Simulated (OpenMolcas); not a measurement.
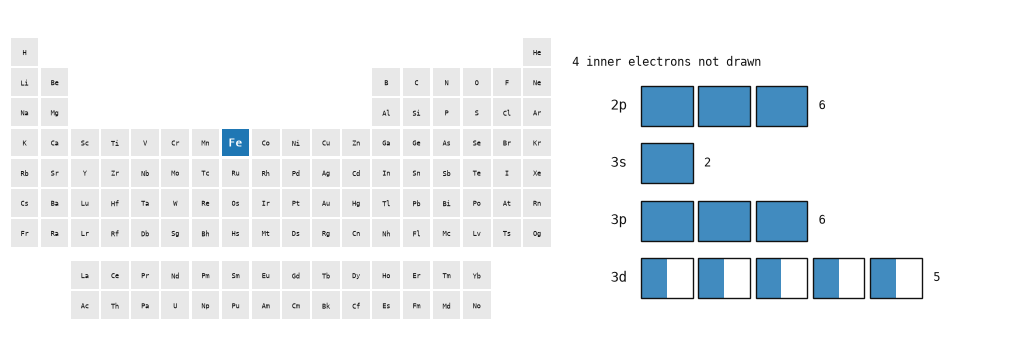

Left, the place of iron in the periodic table; right, the outer shells of the leading configuration of the lowest level: a box for each of the 2l + 1 orbitals, shaded by the share of the shell that is filled, with the electron count at the right.

**Fe³⁺: multiconfigurational calculation (part 1 of 2)**

System: Fe³⁺, among 4 point charges of −2.5 e at 2.08 Å, tetrahedron (Td), whose field is part of the energies.
Method: state-averaged CASSCF, active space 5 electrons in the shell 3d, basis ANO-RCC-VDZP, DKH2 scalar Hamiltonian, spin-orbit coupling by RASSI with atomic mean-field integrals (OpenMolcas).

## Key numbers

```
                                 quantity                                                                 value
                                  outcome                                                             converged
      energy of the lowest spin-free term                                                   −1277.11423 hartree
    energy of the lowest spin-orbit level                                                   −1277.11436 hartree
largest spread among components of a term                                                              0.0 cm⁻¹
                                 hardware  1 thread of Arm Neoverse V2, 24 GiB of memory available, shared host
                                wall time                                                                  21 s
```

## Notes

Without dynamic correlation the splittings between terms come out too large, often by 20 to 50 %. To bear in mind: point charges lack covalency, field too small at true ligand charges.

## Input file
```
&GATEWAY
Coord
1

Fe 0.0 0.0 0.0
Basis=ANO-RCC-VDZP
Group=NoSym
NoMove
AngMom=0.0 0.0 0.0
AMFI
XField
4 Angstrom 0
1.200889 1.200889 1.200889 -2.500000
1.200889 -1.200889 -1.200889 -2.500000
-1.200889 1.200889 -1.200889 -2.500000
-1.200889 -1.200889 1.200889 -2.500000
&SEWARD
&RASSCF
FileOrb=start.orb
Symmetry=1
Spin=6
nActEl=5 0 0
Inactive=9
Ras2=5
CIRoot=1 1 1
SDav=1
CIMx=300
Iter=120 100
PrWF=0.3
OrbListing=Nothing
MaxOrb=0
>>> COPY $Project.JobIph JOB001
&RASSCF
FileOrb=start.orb
Symmetry=1
Spin=4
nActEl=5 0 0
Inactive=9
Ras2=5
CIRoot=24 24 1
SDav=24
CIMx=300
Iter=120 100
PrWF=0.3
OrbListing=Nothing
MaxOrb=0
>>> COPY $Project.JobIph JOB002
&RASSCF
FileOrb=start.orb
Symmetry=1
Spin=2
nActEl=5 0 0
Inactive=9
Ras2=5
CIRoot=75 75 1
SDav=75
CIMx=300
Iter=120 100
PrWF=0.3
OrbListing=Nothing
MaxOrb=0
>>> COPY $Project.JobIph JOB003
&RASSI
NrOfJobIphs=3 1 24 75
1
1 2 3 4 5 6 7 8 9 10 11 12 13 14 15 16 17 18 19 20 21 22 23 24
1 2 3 4 5 6 7 8 9 10 11 12 13 14 15 16 17 18 19 20 21 22 23 24 25 26 27
28 29 30 31 32 33 34 35 36 37 38 39 40 41 42 43 44 45 46 47 48 49 50 51
52 53 54 55 56 57 58 59 60 61 62 63 64 65 66 67 68 69 70 71 72 73 74 75
IphNames
JOB001
JOB002
JOB003
EJob
SpinOrbit
DIPRint=1.0
SOCoupling=1000.0
Subsets=2
Property=9
'ANGMOM' 1 'ANGMOM' 2 'ANGMOM' 3 'MLTPL  1' 1 'MLTPL  1' 2 'MLTPL  1' 3
'AMFI' 1 'AMFI' 2 'AMFI' 3
SOProperty=3
'ANGMOM' 1 'ANGMOM' 2 'ANGMOM' 3
```

The file start.orb holds starting orbitals from an earlier step. A driver script formed the levels outside the program, from RASSI's spin-orbit matrix and the active-space energies, averaged over the components of each term or state.

Launched with:
```bash
OMP_NUM_THREADS=1 MOLCAS_MEM=1689 MOLCAS_PROJECT=a pymolcas a.inp > a.log  # once for each step of the input, in one work folder
```

## Log (extracts)
```
--- SEWARD ---
Basis set label: FE.ANO-RCC...5S4P2D1F.

      Electronic valence basis set:
      ------------------
      Associated Effective Charge  26.000000 au
      Associated Actual Charge     26.000000 au
      Nuclear Model: Point charge

      Shell  nPrim  nBasis  Cartesian Spherical Contaminant
         s      21       5        X
         p      15       4        X
         d      10       2                 X
         f       6       1                 X
                  Relativistic Douglas-Kroll-Hess integrals:
                    - DKH order of Hamiltonian: 2
                    - DKH order of Properties : 0
                  Atomic mean-field integrals
--- RASSCF ---
Wave function specifications:
      -----------------------------

      Number of closed shell electrons          18
      Number of electrons in active shells       5
      Max number of holes in RAS1 space          0
      Max nr of electrons in RAS3 space          0
      Number of inactive orbitals                9
      Number of active orbitals                  5
      Number of secondary orbitals              20
      Spin quantum number                      2.5
      State symmetry                             1
Orbital specifications:
      -----------------------

      Symmetry species                           1
                                                 a
      Frozen orbitals                            0
      Inactive orbitals                          9
      Active orbitals                            5
      RAS1 orbitals                              0
      RAS2 orbitals                              5
      RAS3 orbitals                              0
      Secondary orbitals                        20
      Deleted orbitals                           0
      Number of basis functions                 34
      Number of CSFs                             1
      Number of root(s) required                 1
      Iter CI   SX   CI       RASSCF       Energy    max ROT     max BLB   max BLB  Level Ln srch  Step   QN
          iter iter root      energy       change     param      element    value   shift minimum  type update
 Nr of preliminary CI iterations:   1
      Total energies have been shifted. Add                -1000.00 au
        1   1    7    1  -276.82731763    0.00E+00  -1.85E-01*   7  20 1 -3.81E-01*  0.00   0.00    SX    NO
        2   1    7    1  -277.07684180   -2.50E-01*  5.70E-02    9  22 1  2.79E-01*  0.30   0.00    SX    NO
        3   1    7    1  -277.10767560   -3.08E-02*  3.21E-02    7  20 1 -8.13E-02*  0.13   0.00    SX    NO
        4   1    7    1  -277.11232011   -4.64E-03* -1.61E-02    8  21 1  5.02E-02*  0.21   0.00    SX    NO
        5   1    6    1  -277.11373769   -1.42E-03*  5.44E-03    8  21 1 -2.48E-02*  0.17   0.66    QN   YES
        6   1    5    1  -277.11422867   -4.91E-04* -7.97E-05    8  21 1 -3.13E-04*  0.18   1.01    QN   YES
        7   1    4    1  -277.11422883   -1.57E-07* -3.02E-05    8  13 1  6.78E-05   0.18   1.15    QN   YES
        8   1    4    1  -277.11422884   -9.12E-09   8.03E-06    8  13 1  1.52E-05   0.18   1.20    QN   YES
      Convergence after  8 iterations
        9   1    4    1  -277.11422884   -5.11E-10   8.03E-06    9  22 1  1.44E-06   0.18   1.20    QN   YES
      Natural orbitals and occupation numbers for root  1
      sym 1:   1.000000   1.000000   1.000000   1.000000   1.000000
::    RASSCF root number  1 Total energy:  -1277.11422884
--- RASSCF ---
Wave function specifications:
      -----------------------------

      Number of closed shell electrons          18
      Number of electrons in active shells       5
      Max number of holes in RAS1 space          0
      Max nr of electrons in RAS3 space          0
      Number of inactive orbitals                9
      Number of active orbitals                  5
      Number of secondary orbitals              20
      Spin quantum number                      1.5
      State symmetry                             1
Orbital specifications:
      -----------------------

      Symmetry species                           1
                                                 a
      Frozen orbitals                            0
      Inactive orbitals                          9
      Active orbitals                            5
      RAS1 orbitals                              0
      RAS2 orbitals                              5
      RAS3 orbitals                              0
      Secondary orbitals                        20
      Deleted orbitals                           0
      Number of basis functions                 34
      Number of CSFs                            24
      Number of root(s) required                24
      Iter CI   SX   CI       RASSCF       Energy    max ROT     max BLB   max BLB  Level Ln srch  Step   QN
          iter iter root      energy       change     param      element    value   shift minimum  type update
 Nr of preliminary CI iterations:   1
      Total energies have been shifted. Add                -1000.00 au
        1   1    6    0  -276.89776573    0.00E+00   1.59E-02   12  25 1 -2.36E-02*  0.18   0.00    SX    NO
        2   1    6    0  -276.89907359   -1.31E-03* -5.05E-03    7  20 1 -2.31E-02*  0.15   0.00    SX    NO
        3   1    6    0  -276.89926376   -1.90E-04* -3.38E-03    7  20 1  8.41E-03*  0.17   0.00    SX    NO
        4   1    6    0  -276.89931469   -5.09E-05*  1.70E-03    7  20 1 -5.25E-03*  0.16   0.00    SX    NO
        5   1    6    0  -276.89932909   -1.44E-05*  6.11E-04    7  20 1  2.71E-03*  0.16   0.65    QN   YES
        6   1    4    0  -276.89933508   -5.98E-06*  5.46E-06   14  27 1 -1.01E-05   0.16   1.00    QN   YES
        7   1    3    0  -276.89933508   -3.89E-10   6.51E-07    7  20 1 -3.04E-06   0.16   1.16    QN   YES
      Convergence after  7 iterations
        8   1    3    0  -276.89933508   -1.21E-11   6.51E-07    7  11 1 -1.68E-07   0.16   1.16    QN   YES
      Natural orbitals and occupation numbers for root  1
      sym 1:   0.651374   0.992278   1.029376   0.976423   1.350549
      Natural orbitals and occupation numbers for root  2
      sym 1:   0.993313   0.697154   1.307680   0.927693   1.074160
      Natural orbitals and occupation numbers for root  3
      sym 1:   0.991209   0.695876   1.310243   0.931201   1.071471
::    RASSCF root number  1 Total energy:  -1276.94574274
::    RASSCF root number  2 Total energy:  -1276.94574274
::    RASSCF root number  3 Total energy:  -1276.94574274
::    RASSCF root number  4 Total energy:  -1276.94467396
::    RASSCF root number  5 Total energy:  -1276.94454353
::    RASSCF root number  6 Total energy:  -1276.94454353
::    RASSCF root number  7 Total energy:  -1276.94454353
::    RASSCF root number  8 Total energy:  -1276.94448249
::    RASSCF root number  9 Total energy:  -1276.94448249
::    RASSCF root number 10 Total energy:  -1276.91720471
::    RASSCF root number 11 Total energy:  -1276.91720471
::    RASSCF root number 12 Total energy:  -1276.91720471
::    RASSCF root number 13 Total energy:  -1276.90360118
::    RASSCF root number 14 Total energy:  -1276.90360118
::    RASSCF root number 15 Total energy:  -1276.90360118
::    RASSCF root number 16 Total energy:  -1276.90348522
::    RASSCF root number 17 Total energy:  -1276.90348522
::    RASSCF root number 18 Total energy:  -1276.83139106
::    RASSCF root number 19 Total energy:  -1276.82998258
::    RASSCF root number 20 Total energy:  -1276.82998258
::    RASSCF root number 21 Total energy:  -1276.82998258
::    RASSCF root number 22 Total energy:  -1276.82960573
::    RASSCF root number 23 Total energy:  -1276.82960573
::    RASSCF root number 24 Total energy:  -1276.82960573
--- RASSCF ---
Wave function specifications:
      -----------------------------

      Number of closed shell electrons          18
      Number of electrons in active shells       5
      Max number of holes in RAS1 space          0
      Max nr of electrons in RAS3 space          0
      Number of inactive orbitals                9
      Number of active orbitals                  5
      Number of secondary orbitals              20
      Spin quantum number                      0.5
      State symmetry                             1
Orbital specifications:
      -----------------------

      Symmetry species                           1
                                                 a
      Frozen orbitals                            0
      Inactive orbitals                          9
      Active orbitals                            5
      RAS1 orbitals                              0
      RAS2 orbitals                              5
      RAS3 orbitals                              0
      Secondary orbitals                        20
      Deleted orbitals                           0
      Number of basis functions                 34
      Number of CSFs                            75
      Number of root(s) required                75
      Iter CI   SX   CI       RASSCF       Energy    max ROT     max BLB   max BLB  Level Ln srch  Step   QN
          iter iter root      energy       change     param      element    value   shift minimum  type update
 Nr of preliminary CI iterations:   1
      Total energies have been shifted. Add                -1000.00 au
        1   1    6    0  -276.77134582    0.00E+00  -9.64E-03   14  27 1 -1.42E-02*  0.16   0.00    SX    NO
        2   1    6    0  -276.77181718   -4.71E-04*  3.23E-03    7  20 1 -1.43E-02*  0.14   0.00    SX    NO
        3   1    6    0  -276.77188975   -7.26E-05* -2.16E-03    7  20 1  5.40E-03*  0.15   0.00    SX    NO
        4   1    6    0  -276.77191002   -2.03E-05* -1.12E-03    7  20 1 -3.41E-03*  0.15   0.00    SX    NO
        5   1    5    0  -276.77191605   -6.03E-06* -4.06E-04    7  20 1  1.80E-03*  0.15   0.64    QN   YES
        6   1    4    0  -276.77191870   -2.65E-06*  2.70E-06   14  27 1 -4.91E-06   0.15   1.00    QN   YES
        7   1    3    0  -276.77191870   -1.11E-10   3.48E-07    7  20 1 -1.77E-06   0.15   1.16    QN   YES
      Convergence after  7 iterations
        8   1    3    0  -276.77191870   -9.09E-13   3.48E-07    7  20 1 -5.10E-08   0.15   1.16    QN   YES
      Natural orbitals and occupation numbers for root  1
      sym 1:   0.796960   0.801740   1.234252   0.971764   1.195284
      Natural orbitals and occupation numbers for root  2
      sym 1:   0.973147   0.800348   1.234051   0.796201   1.196253
      Natural orbitals and occupation numbers for root  3
      sym 1:   0.806271   0.962605   1.187756   0.807108   1.236260
::    RASSCF root number  1 Total energy:  -1276.87401114
::    RASSCF root number  2 Total energy:  -1276.87401114
::    RASSCF root number  3 Total energy:  -1276.87401114
::    RASSCF root number  4 Total energy:  -1276.87348846
::    RASSCF root number  5 Total energy:  -1276.87348846
::    RASSCF root number  6 Total energy:  -1276.87348846
::    RASSCF root number  7 Total energy:  -1276.87337727
::    RASSCF root number  8 Total energy:  -1276.87289072
::    RASSCF root number  9 Total energy:  -1276.87284713
::    RASSCF root number 10 Total energy:  -1276.87284713
::    RASSCF root number 11 Total energy:  -1276.87284713
::    RASSCF root number 12 Total energy:  -1276.87260800
::    RASSCF root number 13 Total energy:  -1276.87260800
::    RASSCF root number 14 Total energy:  -1276.84398223
::    RASSCF root number 15 Total energy:  -1276.84398223
::    RASSCF root number 16 Total energy:  -1276.84398223
::    RASSCF root number 17 Total energy:  -1276.84027372
::    RASSCF root number 18 Total energy:  -1276.84027372
::    RASSCF root number 19 Total energy:  -1276.83530156
::    RASSCF root number 20 Total energy:  -1276.83530156
::    RASSCF root number 21 Total energy:  -1276.83530156
::    RASSCF root number 22 Total energy:  -1276.83447025
::    RASSCF root number 23 Total energy:  -1276.83235341
::    RASSCF root number 24 Total energy:  -1276.83235341
::    RASSCF root number 25 Total energy:  -1276.83235341
::    RASSCF root number 26 Total energy:  -1276.81800779
::    RASSCF root number 27 Total energy:  -1276.81800779
::    RASSCF root number 28 Total energy:  -1276.81800779
::    RASSCF root number 29 Total energy:  -1276.81740151
::    RASSCF root number 30 Total energy:  -1276.81740151
```

(Continued in part 2.)
